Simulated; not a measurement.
# Surface bands of Mo(111), 13 layers

Aim: the slab bands of Mo(111), 13 layers, with their weight on the outer layers.

Method: plane-wave DFT, PBE, built-in PAW, in the first sound run; inputs show where later runs differ.

The experiments to compare with:

“Anisotropic work function of elemental crystals” (2019, arxiv:1902.07811) quotes from earlier work for Mo (clean (111) face, a compiled value): work function (clean (111) face, a compiled value) 4.52 eV.

**1. The structure**

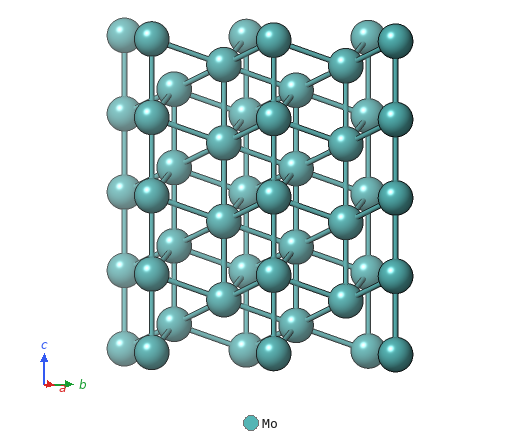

Start, viewed from the side, with the c axis up; molybdenum teal. 1×2×1 cells are drawn. Some periodic images of atoms are drawn too.

The cell holds 13 atoms: 13 Mo. Cell: a = 4.455 Å, b = 4.455 Å, c = 28.912 Å, α = 90.0°, β = 90.0°, γ = 60.0°. Vacuum lies along c.

Coordinates:

```cif
data_structure
_symmetry_space_group_name_H-M 'P 1'
_symmetry_Int_Tables_number 1
_cell_length_a 4.4548
_cell_length_b 4.4548
_cell_length_c 28.9119
_cell_angle_alpha 90.000
_cell_angle_beta 90.000
_cell_angle_gamma 60.000
_cell_volume 496.89
loop_
_atom_site_label
_atom_site_type_symbol
_atom_site_fract_x
_atom_site_fract_y
_atom_site_fract_z
_atom_site_occupancy
Mo1 Mo 0.00000 0.00000 0.31129 1
Mo2 Mo 0.33333 0.33333 0.34274 1
Mo3 Mo 0.66667 0.66667 0.37419 1
Mo4 Mo 0.00000 0.00000 0.40565 1
Mo5 Mo 0.33333 0.33333 0.43710 1
Mo6 Mo 0.66667 0.66667 0.46855 1
Mo7 Mo 0.00000 0.00000 0.50000 1
Mo8 Mo 0.33333 0.33333 0.53145 1
Mo9 Mo 0.66667 0.66667 0.56290 1
Mo10 Mo 0.00000 0.00000 0.59435 1
Mo11 Mo 0.33333 0.33333 0.62581 1
Mo12 Mo 0.66667 0.66667 0.65726 1
Mo13 Mo 0.00000 0.00000 0.68871 1
```

**2. Relaxation**

The structure is relaxed first, because levels and dipoles at a surface follow the positions of the outer atoms.

The input, input.yaml:

```yaml
crystal:
  lattice:
    - [4.4547727215, 0.0, 0.0]
    - [2.2273863607, 3.8579463449, 0.0]
    - [0.0, 0.0, 28.9119200877]
  atoms:
    - { symbol: Mo, position: [0.0, 0.0, 0.3112902904] }
    - { symbol: Mo, position: [0.3333333333, 0.3333333333, 0.3427419087] }
    - { symbol: Mo, position: [0.6666666667, 0.6666666667, 0.3741935269] }
    - { symbol: Mo, position: [0.0, 0.0, 0.4056451452] }
    - { symbol: Mo, position: [0.3333333333, 0.3333333333, 0.4370967635] }
    - { symbol: Mo, position: [0.6666666667, 0.6666666667, 0.4685483817] }
    - { symbol: Mo, position: [0.0, 0.0, 0.5] }
    - { symbol: Mo, position: [0.3333333333, 0.3333333333, 0.5314516183] }
    - { symbol: Mo, position: [0.6666666667, 0.6666666667, 0.5629032365] }
    - { symbol: Mo, position: [0.0, 0.0, 0.5943548548] }
    - { symbol: Mo, position: [0.3333333333, 0.3333333333, 0.6258064731] }
    - { symbol: Mo, position: [0.6666666667, 0.6666666667, 0.6572580913] }
    - { symbol: Mo, position: [0.0, 0.0, 0.6887097096] }
kpoints:
  mp_grid: { grid: [12, 12, 1] }
hamiltonian:
  xc: pbe
scf:
  occupations: { method: fermi_dirac, width: 0.1 }
  convergence: { dr2_threshold: 1.0e-08 }
efield:
  axis: 3
  dipole_correction: true
  ramp_position: 0.97
  ramp_width: 0.06
relax:
  f_tol: 0.01
  max_steps: 60
  constraints: [{ sites: [3, 4, 5, 6, 7, 8, 9] }]
output:
  write_potential: true
  write_density: true
  volumetric_format: npy
```

On the command line:

```bash
$ dft run input.yaml --threads 4 --pin off --max-ram 12288MiB --backend cpu --events-out ev --progress --plain --runs-dir out
```

Numbers of over 12 decimals in the logs are rounded to 6 here.

The program printed:

```text
Engine: dft, aarch64-unknown-linux-gnu
Pseudopotentials: kind: paw
Pseudopotential: Mo, paw, valence charge 14, recommended cutoff 420 eV (normal), Mo.paw
Functional definition: PBE
  parameter kappa = 0.804
  parameter beta = 0.066725
  exchange = pbe_x(kappa = kappa, mu = beta*pi^2/3)
  correlation = pbe_c(beta = beta)
Crystal: 13 atoms, lattice volume = 496.888 Å³
Basis set: ecut = 420 eV, 9751 PW (Γ), exchange–correlation on 60×60×400 points (8 copies of the dense FFT grid, shifted against one another)
Bands: 110, of which v1, the nominal top of the filled ones, is band 91 counted from 1 (90 counted from 0)
Symmetry: 6 space group operations
k-points: 19 of 144 (time reversal used)
Non-local potential: Mo, projectors of the file, l = 0: 3, l = 1: 2, l = 2: 2, l = 3: 1
PAW form: soft (Blöchl's): semilocal exchange-correlation on the pseudo side does not see the compensation charge
PAW one-centre angular grid: Mo, 590 points (default); XC on 64 Gauss nodes
Initial density: superposition of atomic densities (neutral atoms: chi_scale 0, normalization atom), corrected by the library's trained network
Initial wavefunctions: pseudopotential atomic-orbital guess
Functional: x = pbe(κ = 0.804, μ = 0.219515), c = pbe(β = 0.066725)
SCF iter   1: F=—  HF=-64421.350695 eV  |F-HF|=—  |Δ(HF+E_count)|=         —  Δρ=6.72e-3  dr2=1.93e0  ethr=1.77e-3  p=-0.000 e·Å  D=-4.36e-14 V/Å  ΔV_dip=0.00 eV  dr2_dipole=4.83e-10  V_vac-E_F(+/−)=3.65/3.65 eV  ⟨swp⟩=9.1  Hψ=10010  notcnv=0
efield: sawtooth ramp at fractional position 0.9700 (set: `efield.ramp_position`, or a place that a band, a saddle search or an elastic batch's reference lends), width 0.0600; the density the first Hamiltonian is built on has a dipole p = -0.000 e·Å; the dipole correction subtracts the counter field D = -4.36e-14 V/Å, which shifts the + side's vacuum level by +0.00 eV against the − side's; the planar-averaged density in the ramp window peaks in size at 3.2e-6 e/Å³
preconditioner: auto → LDOS  [metal: Δε(μ)=0.011 eV  Ē_g=3.792 eV  σ=0.100 eV  W_gap=0.03  n_scr=110 (ndim 8)  ℏωp=14.7 eV  f_vac=0.520  D(μ)=10.61/eV (n_scr^D=84)  β→1.0]
SCF iter   2: F=—  HF=-64421.323841 eV  |F-HF|=—  |Δ(HF+E_count)|=   2.69e-2  Δρ=4.11e-3  dr2=2.00e-1  ethr=1.06e-3  p=0.000 e·Å  D=2.11e-6 V/Å  ΔV_dip=-0.00 eV  dr2_dipole=1.27e-9  V_vac-E_F(+/−)=3.66/3.66 eV  ⟨swp⟩=2.2  Hψ=2612  notcnv=0
SCF iter   3: F=—  HF=-64421.309724 eV  |F-HF|=—  |Δ(HF+E_count)|=   1.41e-2  Δρ=1.90e-3  dr2=4.26e-2  ethr=1.10e-4  p=0.000 e·Å  D=5.79e-7 V/Å  ΔV_dip=-0.00 eV  dr2_dipole=1.35e-10  V_vac-E_F(+/−)=3.67/3.67 eV  ⟨swp⟩=2.0  Hψ=2816  notcnv=0
SCF iter   4: F=—  HF=-64421.305872 eV  |F-HF|=—  |Δ(HF+E_count)|=   3.85e-3  Δρ=2.21e-4  dr2=5.94e-4  ethr=2.34e-5  p=0.000 e·Å  D=5.55e-7 V/Å  ΔV_dip=-0.00 eV  dr2_dipole=1.85e-12  V_vac-E_F(+/−)=3.68/3.68 eV  ⟨swp⟩=2.0  Hψ=2725  notcnv=0
SCF iter   5: F=—  HF=-64421.305854 eV  |F-HF|=—  |Δ(HF+E_count)|=   1.79e-5  Δρ=1.16e-4  dr2=1.96e-4  ethr=3.26e-7  p=0.000 e·Å  D=4.85e-7 V/Å  ΔV_dip=-0.00 eV  dr2_dipole=2.31e-11  V_vac-E_F(+/−)=3.68/3.68 eV  ⟨swp⟩=3.0  Hψ=3422  notcnv=0
SCF iter   6: F=—  HF=-64421.305845 eV  |F-HF|=—  |Δ(HF+E_count)|=   9.18e-6  Δρ=4.57e-5  dr2=2.42e-5  ethr=1.08e-7  p=0.000 e·Å  D=3.52e-7 V/Å  ΔV_dip=-0.00 eV  dr2_dipole=6.60e-13  V_vac-E_F(+/−)=3.69/3.69 eV  ⟨swp⟩=2.0  Hψ=2515  notcnv=0
SCF iter   7: F=—  HF=-64421.305865 eV  |F-HF|=—  |Δ(HF+E_count)|=   2.02e-5  Δρ=1.19e-5  dr2=1.92e-6  ethr=1.33e-8  p=0.000 e·Å  D=2.08e-7 V/Å  ΔV_dip=-0.00 eV  dr2_dipole=4.27e-13  V_vac-E_F(+/−)=3.69/3.69 eV  ⟨swp⟩=2.2  Hψ=2833  notcnv=0
SCF iter   8: F=—  HF=-64421.306102 eV  |F-HF|=—  |Δ(HF+E_count)|=   2.36e-4  Δρ=5.75e-6  dr2=3.86e-7  ethr=1.05e-9  p=0.000 e·Å  D=9.45e-8 V/Å  ΔV_dip=-0.00 eV  dr2_dipole=3.75e-14  V_vac-E_F(+/−)=3.69/3.69 eV  ⟨swp⟩=2.5  Hψ=3309  notcnv=0
SCF iter   9: F=—  HF=-64421.306102 eV  |F-HF|=—  |Δ(HF+E_count)|=   1.31e-7  Δρ=2.13e-6  dr2=4.11e-8  ethr=2.12e-10  p=0.000 e·Å  D=3.64e-8 V/Å  ΔV_dip=-0.00 eV  dr2_dipole=1.70e-13  V_vac-E_F(+/−)=3.70/3.70 eV  ⟨swp⟩=2.8  Hψ=3779  notcnv=0
SCF iter  10: F=-64421.306102 eV  HF=-64421.306102 eV  |F-HF|=1.33e-8  |Δ(HF+E_count)|=   6.03e-8  Δρ=6.93e-7  dr2=2.97e-9  ethr=5.49e-12  p=0.000 e·Å  D=1.37e-8 V/Å  ΔV_dip=-0.00 eV  dr2_dipole=8.48e-14  V_vac-E_F(+/−)=3.70/3.70 eV  ⟨swp⟩=10.4  Hψ=15097  notcnv=0
SCF 1 converged in 10 iterations: F = -64421.306102 eV  dr2 = 2.97e-9
  greatest PAW one-centre occupation: 0.998 electrons in one spin orbital (limit 2), on the Mo atom at site 11 (counted from 0), in its partial waves of l = 0
relax step   1: F+E_penalty+E_count = -64421.30610189 eV  Δ(F+E_penalty+E_count) = +0.000e0 eV  max|allowed force component| = 2.021e0 eV/Å  Δτ_max = 0.0000 Å  (10 SCF iters, accepted)
Initial density: handed on by an earlier stage of this run
Initial wavefunctions: those handed on with the density
iter 1 solved again at ethr=5.36e-4 eV; its pass at ethr=3.10e-3 eV (dr2=9.75e-1 eV) is discarded
SCF iter   1: F=—  HF=-64421.975970 eV  |F-HF|=—  |Δ(HF+E_count)|=         —  Δρ=1.29e-2  dr2=1.01e0  ethr=5.36e-4  p=0.000 e·Å  D=1.37e-8 V/Å  ΔV_dip=-0.00 eV  dr2_dipole=3.70e-11  V_vac-E_F(+/−)=3.72/3.72 eV  ⟨swp⟩=1.9  Hψ=7421  notcnv=0
efield: sawtooth ramp at fractional position 0.9700 (set: `efield.ramp_position`, or a place that a band, a saddle search or an elastic batch's reference lends), width 0.0600; the density the first Hamiltonian is built on has a dipole p = 0.000 e·Å; the dipole correction subtracts the counter field D = 1.37e-8 V/Å, which shifts the + side's vacuum level by -0.00 eV against the − side's; the planar-averaged density in the ramp window peaks in size at 4.1e-6 e/Å³
preconditioner: auto → LDOS  [metal: Δε(μ)=0.019 eV  Ē_g=3.913 eV  σ=0.100 eV  W_gap=0.05  n_scr=110 (ndim 8)  ℏωp=14.7 eV  f_vac=0.531  D(μ)=9.74/eV (n_scr^D=70)  β→1.0]
SCF iter   2: F=—  HF=-64421.988850 eV  |F-HF|=—  |Δ(HF+E_count)|=   1.29e-2  Δρ=9.89e-3  dr2=1.22e0  ethr=5.36e-4  p=0.000 e·Å  D=6.91e-7 V/Å  ΔV_dip=-0.00 eV  dr2_dipole=7.94e-12  V_vac-E_F(+/−)=3.77/3.77 eV  ⟨swp⟩=3.8  Hψ=4458  notcnv=0
SCF iter   3: F=—  HF=-64421.880951 eV  |F-HF|=—  |Δ(HF+E_count)|=   1.08e-1  Δρ=3.32e-3  dr2=1.13e-1  ethr=5.36e-4  p=0.000 e·Å  D=5.06e-7 V/Å  ΔV_dip=-0.00 eV  dr2_dipole=3.91e-11  V_vac-E_F(+/−)=3.83/3.83 eV  ⟨swp⟩=2.8  Hψ=3577  notcnv=0
[...]
SCF iter  10: F=-64421.925264 eV  HF=-64421.925264 eV  |F-HF|=8.02e-9  |Δ(HF+E_count)|=   1.38e-8  Δρ=7.16e-7  dr2=4.46e-9  ethr=5.49e-12  p=-0.000 e·Å  D=-1.81e-9 V/Å  ΔV_dip=0.00 eV  dr2_dipole=1.05e-14  V_vac-E_F(+/−)=3.91/3.91 eV  ⟨swp⟩=7.9  Hψ=15262  notcnv=0
SCF 3 converged in 10 iterations: F = -64421.925264 eV  dr2 = 4.46e-9
  greatest PAW one-centre occupation: 0.998 electrons in one spin orbital (limit 2), on the Mo atom at site 0 (counted from 0), in its partial waves of l = 0
relax step   3: F+E_penalty+E_count = -64421.92526408 eV  Δ(F+E_penalty+E_count) = -5.488e-2 eV  max|allowed force component| = 3.351e-1 eV/Å  Δτ_max = 0.0951 Å  (10 SCF iters, accepted)
[...]
relax step   4: F+E_penalty+E_count = -64421.93392024 eV  Δ(F+E_penalty+E_count) = -8.656e-3 eV  max|allowed force component| = 2.427e-2 eV/Å  Δτ_max = 0.0245 Å  (9 SCF iters, accepted)
SCF iter   1: F=—  HF=-64421.933773 eV  |F-HF|=—  |Δ(HF+E_count)|=         —  Δρ=1.89e-4  dr2=8.72e-4  ethr=4.05e-6  p=0.000 e·Å  D=2.96e-9 V/Å  ΔV_dip=-0.00 eV  dr2_dipole=1.18e-15  V_vac-E_F(+/−)=3.92/3.92 eV  ⟨swp⟩=2.0  Hψ=3110  notcnv=0
efield: sawtooth ramp at fractional position 0.9700 (set: `efield.ramp_position`, or a place that a band, a saddle search or an elastic batch's reference lends), width 0.0600; the density the first Hamiltonian is built on has a dipole p = 0.000 e·Å; the dipole correction subtracts the counter field D = 2.96e-9 V/Å, which shifts the + side's vacuum level by -0.00 eV against the − side's; the planar-averaged density in the ramp window peaks in size at 4.1e-6 e/Å³
preconditioner: auto → LDOS  [metal: Δε(μ)=0.016 eV  Ē_g=3.950 eV  σ=0.100 eV  W_gap=0.04  n_scr=110 (ndim 8)  ℏωp=14.7 eV  f_vac=0.532  D(μ)=9.59/eV (n_scr^D=70)  β→1.0]
SCF iter   2: F=—  HF=-64421.933762 eV  |F-HF|=—  |Δ(HF+E_count)|=   1.11e-5  Δρ=9.95e-5  dr2=1.39e-4  ethr=4.79e-7  p=-0.000 e·Å  D=-4.24e-9 V/Å  ΔV_dip=0.00 eV  dr2_dipole=1.35e-13  V_vac-E_F(+/−)=3.92/3.92 eV  ⟨swp⟩=1.6  Hψ=2475  notcnv=0
SCF iter   3: F=—  HF=-64421.933739 eV  |F-HF|=—  |Δ(HF+E_count)|=   2.22e-5  Δρ=4.92e-5  dr2=2.83e-5  ethr=7.61e-8  p=0.000 e·Å  D=8.66e-9 V/Å  ΔV_dip=-0.00 eV  dr2_dipole=4.46e-16  V_vac-E_F(+/−)=3.92/3.92 eV  ⟨swp⟩=2.9  Hψ=3883  notcnv=0
SCF iter   4: F=—  HF=-64421.933798 eV  |F-HF|=—  |Δ(HF+E_count)|=   5.82e-5  Δρ=8.00e-6  dr2=7.52e-7  ethr=1.56e-8  p=0.000 e·Å  D=9.59e-10 V/Å  ΔV_dip=-0.00 eV  dr2_dipole=2.07e-13  V_vac-E_F(+/−)=3.92/3.92 eV  ⟨swp⟩=2.2  Hψ=2759  notcnv=0
SCF iter   5: F=—  HF=-64421.934019 eV  |F-HF|=—  |Δ(HF+E_count)|=   2.22e-4  Δρ=3.32e-6  dr2=9.36e-8  ethr=4.13e-10  p=0.000 e·Å  D=2.45e-9 V/Å  ΔV_dip=-0.00 eV  dr2_dipole=2.30e-13  V_vac-E_F(+/−)=3.92/3.92 eV  ⟨swp⟩=2.7  Hψ=3816  notcnv=0
SCF iter   6: F=—  HF=-64421.934019 eV  |F-HF|=—  |Δ(HF+E_count)|=   4.00e-8  Δρ=1.13e-6  dr2=1.27e-8  ethr=5.14e-11  p=0.000 e·Å  D=3.95e-9 V/Å  ΔV_dip=-0.00 eV  dr2_dipole=7.95e-14  V_vac-E_F(+/−)=3.92/3.92 eV  ⟨swp⟩=2.6  Hψ=3146  notcnv=0
SCF iter   7: F=-64421.934019 eV  HF=-64421.934019 eV  |F-HF|=2.43e-9  |Δ(HF+E_count)|=   1.14e-8  Δρ=4.02e-7  dr2=1.35e-9  ethr=5.49e-12  p=0.000 e·Å  D=1.18e-9 V/Å  ΔV_dip=-0.00 eV  dr2_dipole=4.82e-14  V_vac-E_F(+/−)=3.92/3.92 eV  ⟨swp⟩=10.1  Hψ=14145  notcnv=0
SCF 5 converged in 7 iterations: F = -64421.934019 eV  dr2 = 1.35e-9
relax step   5: F+E_penalty+E_count = -64421.93401950 eV  Δ(F+E_penalty+E_count) = -9.926e-5 eV  max|allowed force component| = 1.445e-3 eV/Å  Δτ_max = 0.0034 Å  (7 SCF iters, accepted)
NSCF: frozen V_eff on 19 k-points
the band table was solved once a step of the walk had ended and its energy, with any forces and stress, was formed, with the checks that follow a solve (9071 applications of the Hamiltonian). They found nothing against the state; the energy, forces and stress were not computed again (output.eigenvalues in the input reference)
WARN: The output density's exchange-correlation potential varies sharply where the density is thin. Do not read a vacuum level from v_tot or v_xc, or from such a field of the output density. On a cell that repeats whose density bears no net charge and no dipole along the vacuum's axis use v_es (v_loc + v_h of the components); under efield.dipole_correction with no amplitude use v_es + v_field, which holds any externa [...]
SCF converged after 7 iterations
Free energy (F): -64421.934019 eV
Harris-Foulkes:  -64421.934019 eV  (|F-HF|=2.43e-9)
Internal energy: -64421.614007 eV  (E = F + TS)
E sigma→0 (E₀):  -64421.774013 eV
Entropy (-TS):   -0.320013 eV (-24.616 meV/atom)
Fermi energy:    6.338496 eV
Dipole field:    D = -0.000000 V/Å  (p = -0.000001 e·Å, saw-weighted, corrected)
Work function:   Φ+ = 3.9226 eV   Φ− = 3.9226 eV
Levels:          The Fermi level and band energies are counted from a zero that moves with the ramp; work functions are not
--- Per-component energies (eV) ---
  E_band       = -3373.744108
  E_kinetic    = 5728.863214
  E_local      = -309756.601998  (includes V_loc(G=0)·N_el)
  E_nonlocal   = 1863.687352
  E_hartree    = 151817.001076
  E_xc         = -2379.537539
  E_vxc        = -2969.115539  (∫ρ·V_xc dr)
  E_paw        = -41618.625682  (= ΣΔE_a)
  E_vpaw       = -1874.585022  (= ΣTr[D̂ρ^β])
  E_aug_tail   = 0.000561  (compensation charges beyond the density's cutoff)
  E_efield     = 0.000000  (sawtooth field / dipole correction)
  E_vefield    = 0.000000  (∫n·V_field dr)
  E_ewald      = 129923.599008
  E_smearing   = -0.320013  (= −TS)
  E_closure    = -0.000000  (closes the sum)
  Σ components = -64421.934019   (vs F -64421.934019, Δ=0.00e0)
--- Forces (eV/Å), atoms counted from 1 ---
  atom   1  Mo     0.00000000    -0.00000000     0.00011095
  atom   2  Mo    -0.00000000     0.00000000    -0.00048451
  atom   3  Mo     0.00000000     0.00000000    -0.00144523
  atom   4  Mo    -0.00000000    -0.00000000    -0.08410612
  atom   5  Mo    -0.00000000     0.00000000    -0.45040421
  atom   6  Mo     0.00000000    -0.00000000    -0.20377266
  atom   7  Mo    -0.00000000     0.00000000     0.00000005
  atom   8  Mo    -0.00000000     0.00000000     0.20377287
  atom   9  Mo     0.00000000     0.00000000     0.45040410
  atom  10  Mo    -0.00000000     0.00000000     0.08410562
  atom  11  Mo     0.00000000    -0.00000000     0.00144541
  atom  12  Mo     0.00000000    -0.00000000     0.00048417
  atom  13  Mo    -0.00000000     0.00000000    -0.00011115
  max |Σ_I F_I| component: 6.92e-7 eV/Å
--- Band table (eV; the first three rows and the last of 19) ---
  k-point 0: bands = [... 87 lower, 5.1449, 5.1449, 5.3625, 5.6587, 6.4011, 7.3621, 7.6022, 7.6022, ... 15 higher]
  k-point 1: bands = [... 87 lower, 5.2443, 5.3349, 5.4525, 5.6845, 6.4245, 7.3312, 7.4307, 7.4953, ... 15 higher]
  k-point 2: bands = [... 87 lower, 5.4479, 5.7117, 5.7662, 5.8181, 6.5194, 7.0253, 7.1567, 7.3385, ... 15 higher]
  k-point 18: bands = [... 87 lower, 5.6863, 5.6863, 5.7161, 6.0663, 6.3665, 6.3665, 6.7588, 6.8958, ... 15 higher]
--- Relaxed structure (5 steps of the walk, 5 accepted, 0 SCFs on fresh bases) ---
  F+E_penalty+E_count = -64421.93401950 eV   max|allowed force component| = 1.445e-3 eV/Å
  atoms:
    - { symbol: Mo, position: [0, 0, 0.319703] }
    - { symbol: Mo, position: [0.333333, 0.333333, 0.345341] }
    - { symbol: Mo, position: [0.666667, 0.666667, 0.370986] }
    - { symbol: Mo, position: [0.0, 0.0, 0.405645] }
    - { symbol: Mo, position: [0.333333, 0.333333, 0.437097] }
    - { symbol: Mo, position: [0.666667, 0.666667, 0.468548] }
    - { symbol: Mo, position: [0.0, 0.0, 0.500000] }
    - { symbol: Mo, position: [0.333333, 0.333333, 0.531452] }
    - { symbol: Mo, position: [0.666667, 0.666667, 0.562903] }
    - { symbol: Mo, position: [0.0, 0.0, 0.594355] }
    - { symbol: Mo, position: [0.333333, 0.333333, 0.629014] }
    - { symbol: Mo, position: [0.666667, 0.666667, 0.654659] }
    - { symbol: Mo, position: [0, 0, 0.680297] }
```

Run time: 3.3 min. Hardware: 4 threads of Arm Neoverse V1, shared host; peak memory 1.7 GiB; 13 min of CPU time.

The steps of the relaxation:

```
step  energy less that of the first step (eV)  largest force component (eV/Å)
   1                                   0.0000                          2.0205
   2                                  -0.5643                          0.7030
   3                                  -0.6192                          0.3351
   4                                  -0.6278                          0.0243
   5                                  -0.6279                          0.0014
```

Forces are held to the 6 operations that the run works with; a distortion that breaks them can't arise in this run.

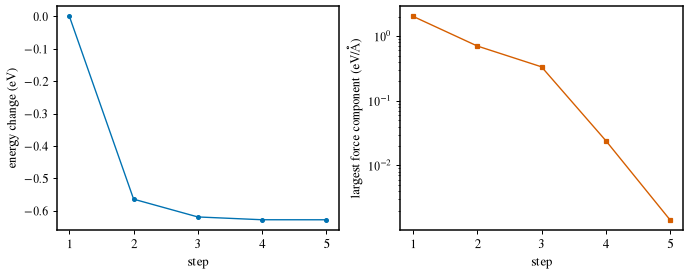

Energy and largest force along the relaxation.

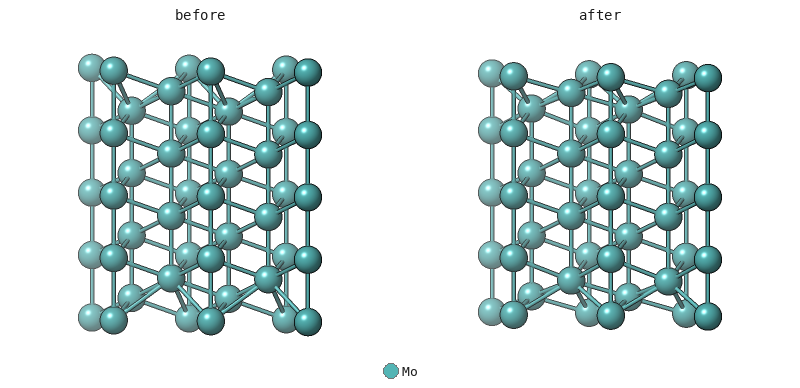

The structure before and after the relaxation, drawn at the same scale.

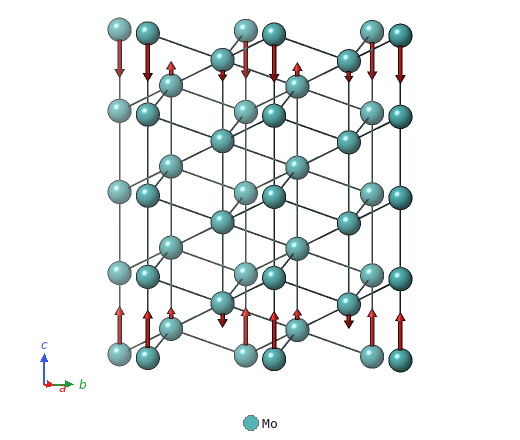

Displacements in the relaxation, exaggerated; the longest in the cell stands for 0.24 Å. 1×2×1 cells are drawn. Some periodic images of atoms are drawn too.

The atoms that moved most (Å):

| atom | dx | dy | dz | length |
| --- | --- | --- | --- | --- |
| Mo1 | 0.000 | 0.000 | 0.243 | 0.243 |
| Mo13 | 0.000 | 0.000 | -0.243 | 0.243 |
| Mo3 | 0.000 | 0.000 | -0.093 | 0.093 |
| Mo11 | 0.000 | 0.000 | 0.093 | 0.093 |
| Mo12 | 0.000 | 0.000 | -0.075 | 0.075 |
| Mo2 | 0.000 | 0.000 | 0.075 | 0.075 |

This step gave:

```yaml
energy_at_zero_smearing: -64421.7740 eV
work_function_upper_face: 3.923 eV
```

The relaxation took 5 steps and lowered the energy by 0.63 eV; the largest force on the free atoms ends at 0.0014 eV/Å.

The work function of the upper face is 3.92 eV.

(Part 1 of 3 ends here.)

[Logs are printed without paths, hosts, clocks, repeated set-up lines and the standing remarks that a program may print on its own settings, such as how far it seeks lower states.]

[Hosts, paths, dates, database ids (printed as entryN), source tags and the programs' standing remarks are cut or masked in the printed files.]

[Maps of the electrostatic potential energy from the program leave out the sawtooth potential of an applied field or a dipole correction, so their vacuum need not be flat; planar profiles and work functions include it.]
